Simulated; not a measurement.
# The self-interstitial N_i (6-fold void) in GaN (P6_3mc) at charge +1, part 2 of 2

One charge state (+1) of a self-interstitial in GaN (P6_3mc), run in a cell of 72 host atoms with 1 N put in.

Plane-wave PAW DFT, r2SCAN and PBEsol; relaxation and single points of a defect supercell at fixed charge in a uniform background.

So far: Starting point; Geometry, r2SCAN.

### 2. Geometry, r2SCAN (continued)

Level of this step: plane-wave PAW DFT, r2SCAN; relaxation of all atoms of a defect supercell at fixed charge in a uniform background; PAW set soft_1.

The steps of the relaxation:

```
step  energy less that of the first step (eV)  largest force component (eV/Å)
   1                                   0.0000                          4.4725
   2                                  -2.4158                          2.2354
   3                                  -3.4364                          0.6044
   4                                  -3.6860                          1.1982
   5                                  -4.0140                          1.2696
   6                                  -4.2687                          2.3346
   7                                  -5.0067                          1.6262
   8                                  -5.4308                          2.0089
   9                                  -5.7405                          0.3364
  10                                  -5.5765                          2.0038
  11                                  -5.8561                          0.4226
  12                                  -5.9153                          0.9699
  13                                  -5.9748                          0.7529
  14                                  -6.0488                          0.8742
  15                                  -6.0333                          0.6124
  16                                  -6.0716                          0.2485
  17                                  -6.0958                          0.1046
  18                                  -6.0990                          0.0548
  19                                  -6.1000                          0.0165
  20                                  -6.1000                          0.0165
```

Relaxation steps 10, 15 were tried and not accepted.

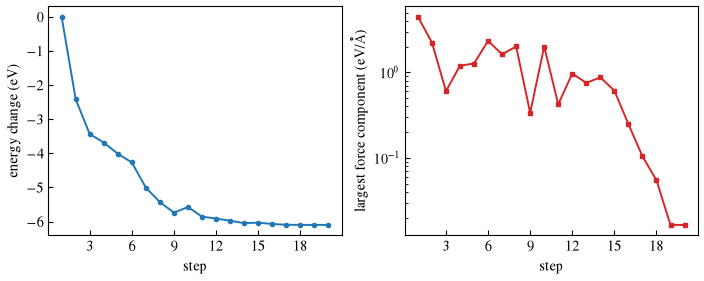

Energy and largest force along the relaxation.

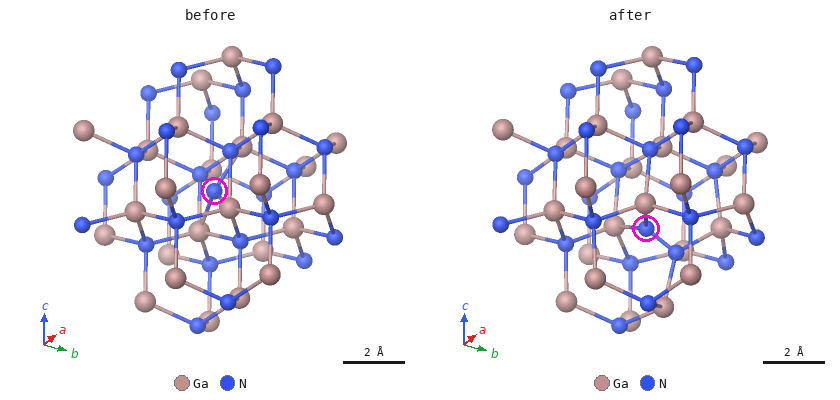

Before and after: the atoms that start within 5 Å of the centre. N73, which moves most, is ringed if it is among them.

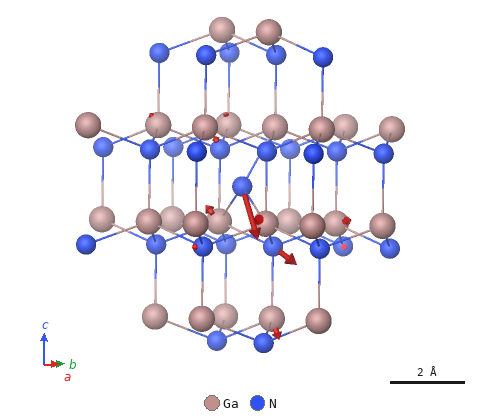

Displacements in the relaxation from the typed sites near the centre, scaled, the mean shift taken out; the longest in the cell stands for 1.30 Å.

The atoms that moved most (Å, from the sites as typed, ahead of the random displacement, the mean shift of all atoms taken out):

```
atom      dx      dy      dz  length
 N73   0.017   0.408  -1.234   1.300
 N68   0.090   0.490  -0.361   0.615
Ga65   0.204  -0.247   0.087   0.332
Ga70   0.103   0.077  -0.304   0.330
Ga41  -0.189  -0.130   0.230   0.325
Ga49  -0.076   0.254   0.049   0.270
 N43  -0.072  -0.048   0.163   0.185
 N60   0.024  -0.133  -0.006   0.135
```

The largest force component ends at 0.0165 eV/Å, within the tolerance of 0.02 eV/Å. The energy fell by 6.10 eV, counted from the randomly displaced start.

Neighbours of N73 at the end:

```csv
atom,distance (Å)
N68,1.263
Ga65,1.920
Ga41,1.933
Ga49,2.642
Ga70,2.709
N36,2.786
N67,2.789
N60,2.877
Ga66,2.886
```

Among the atoms that came to bonding distance: N68–N73 1.26 Å (from 1.87).

### 3. Levels and charges at this geometry

The relaxed structure is kept and the sampling changed to a 2×2×2 shifted mesh. This run also reports how far each state near the gap is spread.

The sampling is now a 2×2×2 shifted mesh.

The input, qp1.point/input.yaml:

```yaml
crystal:
  checkpoint: "../qp1.relax.run"
  host: checkpoint
total_charge: 1
basis:
  ecutwfc: 500
  xc_grid: 2
hamiltonian:
  xc: r2scan
  pseudopotentials: { kind: paw, paw: { folder: soft_1 } }
kpoints:
  mp_grid: { grid: [2, 2, 2], shift: [0.5, 0.5, 0.5] }
scf:
  occupations: { method: fermi_dirac, width: 0.01 }
  max_iter: 60
output:
  forces: true
  eigenvalues: true
  charged_corrections:
    epsilon: [5.83, 5.83, 6.02]
    static_epsilon: [10.1, 10.1, 11.19]
    defect_position: [0.72109, 0.775513, 0.34375]
  eigenstates: { localisation: true }
  populations: true
  band_densities: [{ bands: [v1, v1] }, { bands: [c1, c1] }]
  write_density: true
  write_potential: true
  volumetric_format: npy
checkpoint:
  read: "../qp1.relax.run"
  write: "../qp1.point.run"
  compress: false
  write_wavefunctions: false
  write_every: 100000
```

On the command line:

```
> dft run input.yaml --threads 6 --pin off --max-ram 37683MiB --backend cuda --events-out ev --progress --plain --runs-dir out
```

Numbers of over 12 decimals in the logs are rounded to 6 here.

Output:

```text
[...]
crystal.checkpoint: the structure is that of <dir>, a `relax` run, at its step 20: its result, under r2scan at a charge of 1 e; 73 atoms read, 0 with a starting moment; crystal.structure_sha256 for this input is
[...]
GPU FFT provider: cuFFT
GPU libraries: cuBLAS 13.8.2, cuFFT 12.4.0, cuSOLVER 12.3.4
Crystal: 73 atoms, lattice volume = 818.845 Å³
Basis set: ecut = 500 eV, 20899 PW (Γ), exchange–correlation on 144×144×160 points (8 copies of the dense FFT grid, shifted against one another)
Bands: 399, of which v1, the nominal top of the filled ones, is band 326 counted from 1 (325 counted from 0)
Symmetry: 1 space group operations
[...]
k-points: 4 of 8 (time reversal used)
[...]
GPU buffer pool allocated for 414720 grid points (all kernels)
[...]
SCF iter   9: F=-150740.519274 eV  HF=-150740.519274 eV  |F-HF|=1.75e-10  |Δ(HF+E_count)|=   8.47e-9  Δρ=1.23e-6  dr2=8.87e-9  dr2_τ=7.06e-10  ethr=1.53e-11  ⟨swp⟩=10.5  Hψ=11218  notcnv=0
SCF 1 converged in 9 iterations: F = -150740.519274 eV  dr2 = 8.87e-9
[...]
SCF converged after 9 iterations
Free energy (F): -150740.519274 eV
[...]
Internal energy: -150740.518071 eV  (E = F + TS)
E sigma→0 (E₀):  -150740.518673 eV
Entropy (-TS):   -0.001203 eV (-0.016 meV/atom)
Fermi energy:    10.489714 eV
[...]
--- Forces (eV/Å), atoms counted from 1 ---
  atom   1  Ga    -0.05155285     0.03888532    -0.01656267
  atom   2  Ga     0.01572560     0.00439425    -0.00851738
  [... 32 atoms left out ...]
  atom  35  N      0.02011273    -0.00377669     0.00249571
  atom  36  N     -0.02432348     0.08868272     0.03398829
  [... 4 atoms left out ...]
  atom  41  Ga    -0.05675042    -0.11926370    -0.02817712
  [... 1 atom left out ...]
  atom  43  N      0.02790432     0.02464436     0.01708610
  [... 7 atoms left out ...]
  atom  51  N     -0.00415765    -0.02389789    -0.00988327
  [... 13 atoms left out ...]
  atom  65  Ga     0.06108619    -0.01409000    -0.01703498
  atom  66  Ga    -0.01556488     0.00230368     0.02635239
  atom  67  N     -0.00317172    -0.00765922    -0.01340577
  atom  68  N      0.05711860    -0.16309490     0.21174078
  [... 4 atoms left out ...]
  atom  73  N     -0.01541926     0.19292753    -0.18066428
  max |Σ_I F_I| component: 1.67e-3 eV/Å
[...]
F Makov-Payne    = n/a  (the rows are of the electrons' constant alone; dft place-levels tells what screens the charge)
[...]
--- Band table (eV) ---
[...]
[... further k-points left out ...]
--- Löwdin populations: 73 sites ---
  site symbol       q [e]
     0     Ga     12.1303
     1     Ga     12.1399
  [... 32 atoms left out ...]
    34      N      5.8109
    35      N      5.7931
  [... 4 atoms left out ...]
    40     Ga     12.1344
  [... 1 atom left out ...]
    42      N      5.8235
  [... 7 atoms left out ...]
    50      N      5.8071
  [... 13 atoms left out ...]
    64     Ga     12.1294
    65     Ga     12.1328
    66      N      5.7952
    67      N      5.2803
  [... 4 atoms left out ...]
    72      N      5.2584
  spilling = 0.001781 (of n_electrons = 652.000000)
--- Band densities, each state counted as filled ---
  window                                       electrons  max residual (eV)  cut levels
  bands: [v1, v1]                               2.000000             3.1e-9           0
  bands: [c1, c1]                               2.000000             1.1e-4           0
```

Wall time 11 s (1 × NVIDIA H100 80GB HBM3 with 6 threads of AMD EPYC 7R13 (Zen 3), shared host); peak memory 2.3 GiB; 29 s of CPU time.

Reading the cycles: dr2 is the Hartree energy of the density residual (eV), the measure of convergence; HF is the Harris–Foulkes estimate of the energy, which meets the free energy F at convergence.

Under r2SCAN at a 2×2×2 shifted mesh the largest force component on this structure is 0.21 eV/Å, so it isn't at rest in these settings.

From eigenstates.tsv, first k-point; energies on the run's zero. The participation number counts the atoms that a state is spread over, of 73; bands count from 0.

```csv
spin,band,energy (eV),occupation,participation,largest share on,share
both,320,8.918,2.00,41.1,N48,0.05
both,321,8.968,2.00,43.9,N64,0.05
both,322,8.997,2.00,40.5,N23,0.04
both,323,9.205,2.00,44.6,N15,0.04
both,324,9.248,2.00,43.3,N16,0.04
both,325,10.439,1.99,4.6,N68,0.34
both,326,10.799,0.00,4.3,N73,0.33
both,327,13.421,0.00,68.2,N12,0.02
both,328,14.145,0.00,51.8,Ga41,0.05
both,329,14.197,0.00,58.2,Ga65,0.04
both,330,14.362,0.00,60.4,Ga49,0.04
```

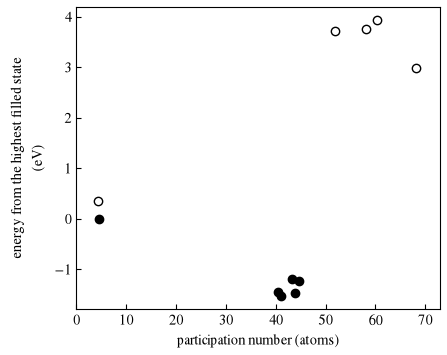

States next to the filling edge at the first k-point: energy against spread. Filled marks are occupied, open marks empty.

Under r2SCAN at the first k-point of a 2×2×2 shifted mesh, the highest filled state is spread over 5 of 73 atoms, and the lowest empty one, 0.36 eV above it, is spread over 4 of 73 atoms.

Löwdin populations of the atoms near the centre, and their excess over far atoms of the same element, which can also hold differences between inequivalent host sites (the log counts sites from 0):

| atom | distance from the centre (Å) | electrons | excess |
| --- | --- | --- | --- |
| N73 | 1.30 | 5.258 | -0.555 |
| Ga66 | 1.85 | 12.133 | -0.003 |
| N67 | 1.89 | 5.795 | -0.018 |
| Ga41 | 1.94 | 12.134 | -0.002 |
| Ga65 | 2.01 | 12.129 | -0.007 |
| N43 | 2.02 | 5.823 | 0.010 |
| N68 | 2.44 | 5.280 | -0.533 |
| N36 | 2.90 | 5.793 | -0.020 |

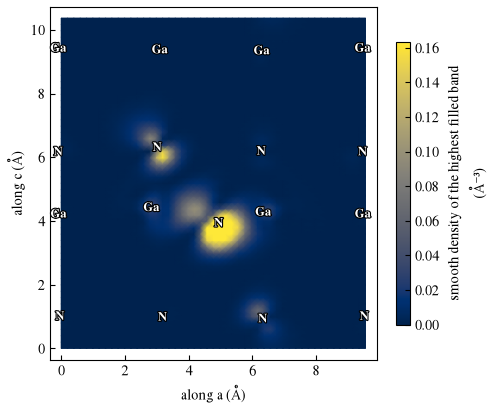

Smooth density of the highest filled band in the ac plane at fractional y = 0.776, through the centre, with atoms of Ga and N within 0.45 Å of it.

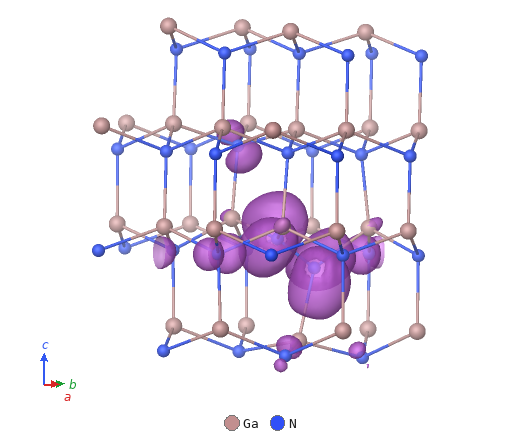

Surface of smooth density of the highest filled band = 0.032 Å⁻³, which holds about 70 % of the integral of its size. Atoms within 5.5 Å of the centre are drawn.

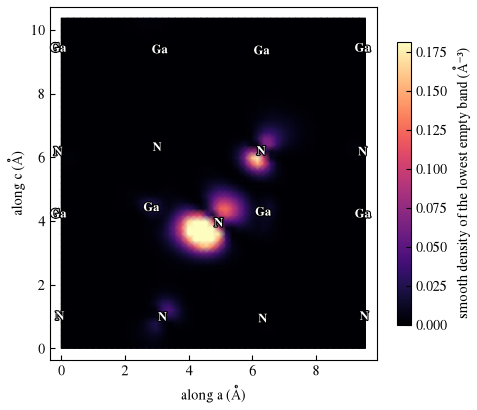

Smooth density of the lowest empty band in the ac plane at fractional y = 0.776, through the centre, with atoms of Ga and N within 0.45 Å of it.

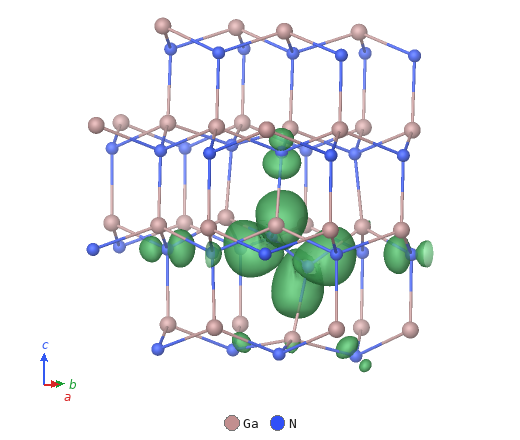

Surface of smooth density of the lowest empty band = 0.035 Å⁻³, which holds about 70 % of the integral of its size. Atoms within 5.5 Å of the centre are drawn.

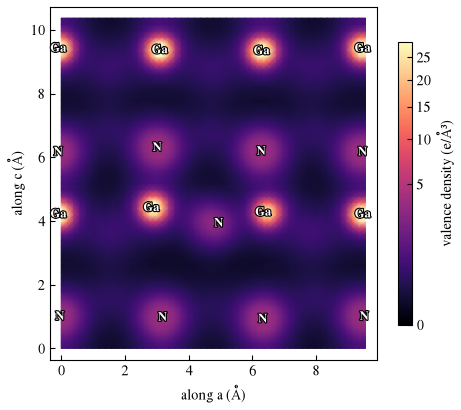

Valence density in the ac plane at fractional y = 0.776, through the centre, with atoms of Ga and N within 0.45 Å of it. It is the smooth field of the valence electrons, not physical close to the nuclei. The colour scale is stretched toward low values.

### 4. Levels and charges at this geometry, PBEsol

PBEsol on the same structure is run to see how far the result rests on the functional, though not on the errors that semilocal functionals share. This run also reports how far each state near the gap is spread.

The input, qp1.pbesol/input.yaml:

```yaml
crystal:
  checkpoint: "../qp1.relax.run"
  host: checkpoint
total_charge: 1
basis:
  ecutwfc: 420
  xc_grid: 2
hamiltonian:
  xc: pbesol
  pseudopotentials: { kind: paw, paw: { folder: soft_1 }, xc_functional: pbe }
kpoints:
  mp_grid: { grid: [2, 2, 2], shift: [0.5, 0.5, 0.5] }
scf:
  occupations: { method: fermi_dirac, width: 0.01 }
  max_iter: 60
output:
  forces: true
  eigenvalues: true
  charged_corrections:
    epsilon: [5.83, 5.83, 6.02]
    static_epsilon: [10.1, 10.1, 11.19]
    defect_position: [0.72109, 0.775513, 0.34375]
  eigenstates: { localisation: true }
  populations: true
checkpoint:
  write: "../qp1.pbesol.run"
  compress: false
  write_wavefunctions: false
  write_every: 100000
```

Output:

```text
[...]
GPU FFT provider: cuFFT
GPU libraries: cuBLAS 13.8.2, cuFFT 12.4.0, cuSOLVER 12.3.4
Crystal: 73 atoms, lattice volume = 818.845 Å³
Basis set: ecut = 420 eV, 15995 PW (Γ), exchange–correlation on 128×128×144 points (8 copies of the dense FFT grid, shifted against one another)
Bands: 399, of which v1, the nominal top of the filled ones, is band 326 counted from 1 (325 counted from 0)
Symmetry: 1 space group operations
[...]
k-points: 4 of 8 (time reversal used)
[...]
GPU buffer pool allocated for 294912 grid points (all kernels)
GPU transforms: local potential and band sums: pruned to the plane-wave sphere, on 64×64×72
[...]
SCF iter   1: F=—  HF=-148832.878374 eV  |F-HF|=—  |Δ(HF+E_count)|=         —  Δρ=1.13e-1  dr2=1.02e2  ethr=3.10e-3  ⟨swp⟩=5.5  Hψ=5171  notcnv=0  defer=26
[...]
[... 7 atoms left out ...]
  atom  51  N     -0.02498774    -0.02002079     0.00391593
  [... 13 atoms left out ...]
  atom  65  Ga     0.09173048     0.13976638     0.22521590
  atom  66  Ga     0.06512060     0.00149503    -0.01090810
  atom  67  N      0.07754924    -0.04681493     0.10763569
  atom  68  N     -0.04153218    -0.01446352     0.00481907
  [... 4 atoms left out ...]
  atom  73  N     -0.07002808     0.01212745    -0.02968563
  max |Σ_I F_I| component: 8.98e-5 eV/Å
[...]
--- Band table (eV) ---
[...]
[... further k-points left out ...]
--- Löwdin populations: 73 sites ---
  site symbol       q [e]
     0     Ga     12.2075
     1     Ga     12.2168
  [... 32 atoms left out ...]
    34      N      5.7367
    35      N      5.7202
  [... 4 atoms left out ...]
    40     Ga     12.2112
  [... 1 atom left out ...]
    42      N      5.7460
  [... 7 atoms left out ...]
    50      N      5.7332
  [... 13 atoms left out ...]
    64     Ga     12.2053
    65     Ga     12.2120
    66      N      5.7248
    67      N      5.2434
  [... 4 atoms left out ...]
    72      N      5.2290
  spilling = 0.001587 (of n_electrons = 652.000000)
[key lines of the parts left out:]
SCF converged after 15 iterations
Free energy (F): -148807.169407 eV
Fermi energy:    10.526413 eV
```

The job ended after 7.8 s (1 × NVIDIA H100 80GB HBM3 with 6 threads; peak memory 2 GiB; 21 s of CPU time).

Under PBEsol at a 2×2×2 shifted mesh the largest force component on this structure is 0.33 eV/Å, so it isn't at rest in these settings.

### 5. What came out

| Item | Value |
| --- | --- |
| charge | +1 |
| total moment | none, the run has no spin polarisation |
| energy over the lowest state of this charge, uncorrected | 0.82 eV |
| energy gained in the first finished relaxation of this state as set up | 6.10 eV, from the start as set up |
| largest displacement from the places given at the start (r2SCAN) | 1.30 Å |
| neighbours of N73 (r2SCAN) | N 1.26, Ga 1.92, Ga 1.93, Ga 2.64, Ga 2.71, N 2.79, N 2.79 Å |
| correction by place-levels, image charge and alignment (r2SCAN) | 0.31 eV |
| highest filled state at the first k-point (r2SCAN, 2×2×2 shifted mesh) | spread over 5 of 73 atoms |
| lowest empty state at the first k-point (r2SCAN, 2×2×2 shifted mesh) | 0.36 eV above it, spread over 4 of 73 atoms |
| states at the filling edge (PBEsol, 2×2×2 shifted mesh) | filled in part |

At charge +1 the cell relaxes by 6.10 eV from its start (a figure that depends in part on that start) in its first finished relaxation; after the last one (r2SCAN) atoms stand up to 1.30 Å from the places given at the start; at the first k-point (r2SCAN, 2×2×2 shifted mesh) the highest filled state is spread over 5 of 73 atoms and the lowest empty one lies 0.36 eV above it. place-levels (r2SCAN) holds charge +1 at 2 μB (lowest) and 0 μB (0.81 eV over the lowest), and puts (+1/0) at 1.50 eV above the valence top, with a gap of 2.35 eV. Another run of this charge, with another spin or start, lies 0.82 eV lower under r2SCAN at a 2×2×2 shifted mesh, so this is not the ground state. The energy fell by 6.100 eV from the randomly displaced start; against the sites as typed, N73 ends farthest off, by 1.30 Å, once the mean shift is taken out. N73 ends 1.30 Å from where it was put, so the defect's name tells the start alone. Under r2SCAN at a 2×2×2 shifted mesh the largest force component on this structure is 0.21 eV/Å, so it isn't at rest in these settings. Under PBEsol at a 2×2×2 shifted mesh, some levels at the filling edge are filled in part, under a smearing of 0.01 eV. Limits (r2SCAN results): r2SCAN makes the gap too small and tends to spread out bound carriers; force components of up to 0.21 eV/Å remain in a run at the final settings.

[Logs are printed without paths, hosts, clocks, repeated set-up lines and the standing remarks that a program may print on its own settings, such as how far it seeks lower states.]

[Hosts, paths, dates, database ids (printed as entryN), source tags and the programs' standing remarks are cut or masked in the printed files.]

[A defect's name tells the site on which it was built; relaxed atoms can leave that site.]

[For some hosts the program warned that the k-mesh of the response run may be too coarse for force constants and the static dielectric constant; such warnings are not shown here.]
